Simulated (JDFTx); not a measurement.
Band-structure run of Zr

The run: band-structure run of Zr (Im-3m, 1 atom in the cell). Method and program: Kohn-Sham DFT of a periodic cell, PBE, PseudoDojo-SR-PBE-0.4.1-standard, no spin polarisation (JDFTx 1.7.0 (patched build)).

The structure derives from an entry of the Crystallography Open Database.

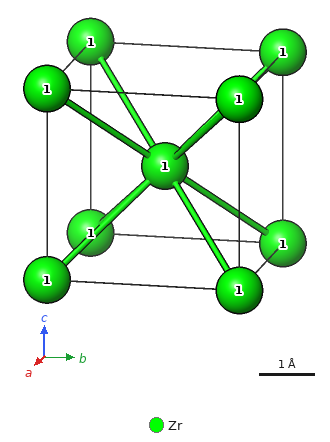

**Figure 1.** The input geometry (ball-and-stick view of the cell 2 times as large as that of the calculation, set on its symmetry axes, seen slightly off an axis; atoms are numbered from 1 in the order of the input). Near neighbours in the crystal (not all of them lie inside the picture): Zr has 8 Zr at 3.14 Å.

## Input file
```
lattice \
   -3.4204042856     3.4204042856     3.4204042856 \
    3.4204042856    -3.4204042856     3.4204042856 \
    3.4204042856     3.4204042856    -3.4204042856
coords-type Lattice
ion Zr     0.0000000000     0.0000000000     0.0000000000 1

ion-species pseudo/Zr.upf
elec-cutoff 33
elec-ex-corr gga-PBE
elec-smearing Fermi 0.0018374661
elec-n-bands 11
electronic-minimize nIterations 30 energyDiffThreshold 1e-06
davidson-band-ratio 1.3
forces-output-coords Cartesian
include path.kpoints
symmetries none
fix-electron-density run.$VAR

dump-name bands.$VAR
dump End Ecomponents EigStats BandEigs Kpoints Forces
```

## File path.kpoints
```
kpoint +0.0000000000 +0.0000000000 +0.0000000000 0.020000000000
kpoint +0.0500000000 -0.0500000000 +0.0500000000 0.020000000000
kpoint +0.1000000000 -0.1000000000 +0.1000000000 0.020000000000
kpoint +0.1500000000 -0.1500000000 +0.1500000000 0.020000000000
kpoint +0.2000000000 -0.2000000000 +0.2000000000 0.020000000000
kpoint +0.2500000000 -0.2500000000 +0.2500000000 0.020000000000
kpoint +0.3000000000 -0.3000000000 +0.3000000000 0.020000000000
kpoint +0.3500000000 -0.3500000000 +0.3500000000 0.020000000000
kpoint +0.4000000000 -0.4000000000 +0.4000000000 0.020000000000
kpoint +0.4500000000 -0.4500000000 +0.4500000000 0.020000000000
kpoint +0.5000000000 -0.5000000000 +0.5000000000 0.020000000000
kpoint +0.4285714286 -0.4285714286 +0.5000000000 0.020000000000
kpoint +0.3571428571 -0.3571428571 +0.5000000000 0.020000000000
kpoint +0.2857142857 -0.2857142857 +0.5000000000 0.020000000000
kpoint +0.2142857143 -0.2142857143 +0.5000000000 0.020000000000
kpoint +0.1428571429 -0.1428571429 +0.5000000000 0.020000000000
kpoint +0.0714285714 -0.0714285714 +0.5000000000 0.020000000000
kpoint +0.0000000000 +0.0000000000 +0.5000000000 0.020000000000
kpoint +0.0000000000 +0.0000000000 +0.4285714286 0.020000000000
kpoint +0.0000000000 +0.0000000000 +0.3571428571 0.020000000000
kpoint +0.0000000000 +0.0000000000 +0.2857142857 0.020000000000
kpoint +0.0000000000 +0.0000000000 +0.2142857143 0.020000000000
kpoint +0.0000000000 +0.0000000000 +0.1428571429 0.020000000000
kpoint +0.0000000000 +0.0000000000 +0.0714285714 0.020000000000
kpoint +0.0000000000 +0.0000000000 +0.0000000000 0.020000000000
kpoint +0.0277777778 +0.0277777778 +0.0277777778 0.020000000000
kpoint +0.0555555556 +0.0555555556 +0.0555555556 0.020000000000
kpoint +0.0833333333 +0.0833333333 +0.0833333333 0.020000000000
kpoint +0.1111111111 +0.1111111111 +0.1111111111 0.020000000000
kpoint +0.1388888889 +0.1388888889 +0.1388888889 0.020000000000
kpoint +0.1666666667 +0.1666666667 +0.1666666667 0.020000000000
kpoint +0.1944444444 +0.1944444444 +0.1944444444 0.020000000000
kpoint +0.2222222222 +0.2222222222 +0.2222222222 0.020000000000
kpoint +0.2500000000 +0.2500000000 +0.2500000000 0.020000000000
kpoint +0.2750000000 +0.1750000000 +0.2750000000 0.020000000000
kpoint +0.3000000000 +0.1000000000 +0.3000000000 0.020000000000
kpoint +0.3250000000 +0.0250000000 +0.3250000000 0.020000000000
kpoint +0.3500000000 -0.0500000000 +0.3500000000 0.020000000000
kpoint +0.3750000000 -0.1250000000 +0.3750000000 0.020000000000
kpoint +0.4000000000 -0.2000000000 +0.4000000000 0.020000000000
kpoint +0.4250000000 -0.2750000000 +0.4250000000 0.020000000000
kpoint +0.4500000000 -0.3500000000 +0.4500000000 0.020000000000
kpoint +0.4750000000 -0.4250000000 +0.4750000000 0.020000000000
kpoint +0.5000000000 -0.5000000000 +0.5000000000 0.020000000000
kpoint +0.2500000000 +0.2500000000 +0.2500000000 0.020000000000
kpoint +0.2000000000 +0.2000000000 +0.3000000000 0.020000000000
kpoint +0.1500000000 +0.1500000000 +0.3500000000 0.020000000000
kpoint +0.1000000000 +0.1000000000 +0.4000000000 0.020000000000
kpoint +0.0500000000 +0.0500000000 +0.4500000000 0.020000000000
kpoint +0.0000000000 +0.0000000000 +0.5000000000 0.020000000000
```

Machine: 1 thread of Arm Neoverse V1, 24 GiB of memory available, shared host.

Launch command:
```bash
jdftx -c 1 -i bands.in -o bands.out
```

## What the program printed
```
*************** JDFTx 1.7.0 (patched build) ***************

Input parsed successfully to the following command list (including defaults):
[... the input with its defaults ...]

---------- Initializing the Grid ----------
R =
[      -3.4204       3.4204       3.4204  ]
[       3.4204      -3.4204       3.4204  ]
[       3.4204       3.4204      -3.4204  ]
unit cell volume = 160.064
G =
[ -2.00397e-17   0.918486   0.918486  ]
[   0.918486 -2.00397e-17   0.918486  ]
[   0.918486   0.918486 -2.00397e-17  ]
Minimum fftbox size, Smin = [  32  32  32  ]
Chosen fftbox size, S = [  32  32  32  ]

---------- Exchange Correlation functional ----------
Initalized PBE GGA exchange.
Initalized PBE GGA correlation.

---------- Setting up pseudopotentials ----------
Width of ionic core gaussian charges (only for fluid interactions / plotting) set to 0

Reading pseudopotential file 'pseudo/Zr.upf':
  'Zr' pseudopotential, 'PBE' functional
  Generated using ONCVPSP code by D. R. Hamann
  12 valence electrons, 4 orbitals, 6 projectors, 1001 radial grid points, with lMax = 2
    4S    l: 0   occupation:  2.0   eigenvalue: -2.003021
    4P    l: 1   occupation:  6.0   eigenvalue: -1.192945
    4D    l: 2   occupation:  2.0   eigenvalue: -0.132262
    5S    l: 0   occupation:  2.0   eigenvalue: -0.163149
  Core radius for overlap checks: 1.48 bohrs.

Initialized 1 species with 1 total atoms.

Folded 50 k-points by 1x1x1 to 50 k-points.

---------- Setting up k-points, bands, fillings ----------
No reducable k-points.
Computing the number of bands and number of electrons
Calculating initial fillings.
nElectrons:  12.000000   nBands: 11   nStates: 50

----- Setting up reduced wavefunction bases (one per k-point) -----
average nbasis = 1450.920 , ideal nbasis = 1449.296

---------- Setting up ewald sum ----------
Optimum gaussian width for ewald sums = 2.135627 bohr.
Real space sum over 2197 unit cells with max indices [  6  6  6  ]
Reciprocal space sum over 2197 terms with max indices [  6  6  6  ]

---------- Allocating electronic variables ----------
Reading n from file 'run.n' ... done
Initializing wave functions:  linear combination of atomic orbitals
Note: number of bands (11) exceeds available atomic orbitals (10)

----------- Band structure minimization -------------
Minimization will be done independently for each quantum number.

---- Minimization of quantum number:     0  [ +0.0000000 +0.0000000 +0.0000000 ]  0.040000000 ----
BandDavidson: Iter:   0  Eband: +0.068897011516750
BandDavidson: Iter:   1  Eband: +0.059387114456134  dEband: -9.509897e-03
BandDavidson: Iter:   2  Eband: +0.058330137596570  dEband: -1.056977e-03
BandDavidson: Iter:   3  Eband: +0.058285950663366  dEband: -4.418693e-05
[... 519 lines of inner loops ...]
BandDavidson: Iter:   5  Eband: +0.063346865897143  dEband: -2.473781e-06
BandDavidson: Iter:   6  Eband: +0.063346397650601  dEband: -4.682465e-07
BandDavidson: Converged (dEband<1.000000e-06)
	FillingsUpdate:  mu: +0.498584925  nElectrons: 12.000000
WARNING: these k-points are no uniform mesh, so that mu and the fillings of partly filled bands are only those of these points: take mu from the calculation that made the density or potential.

Dumping 'bands.eigStats' ...
	eMin: -1.286083 at state 0 ( [ +0.000000 +0.000000 +0.000000 ] spin 0 )
	HOMO: +0.495552 at state 20 ( [ +0.000000 +0.000000 +0.285714 ] spin 0 )
	mu  : +0.498585
	LUMO: +0.499032 at state 15 ( [ +0.142857 -0.142857 +0.500000 ] spin 0 )
	eMax: +1.016144 at state 3 ( [ +0.150000 -0.150000 +0.150000 ] spin 0 )
	HOMO-LUMO gap: +0.003480
	Optical gap  : +0.015171 at state 20 ( [ +0.000000 +0.000000 +0.285714 ] spin 0 )
Done!
```

## Key numbers

| quantity | value |
| --- | --- |
| outcome | converged |
| space group (tolerance 0.01 Å) | Im-3m (229) |
| electrons treated | 12 |
| Fermi energy of the self-consistent step | 13.580 eV |
| gap on the band path | 0.00 eV |
| wall time | 4.8 s |
| peak memory | 0.09 GiB |
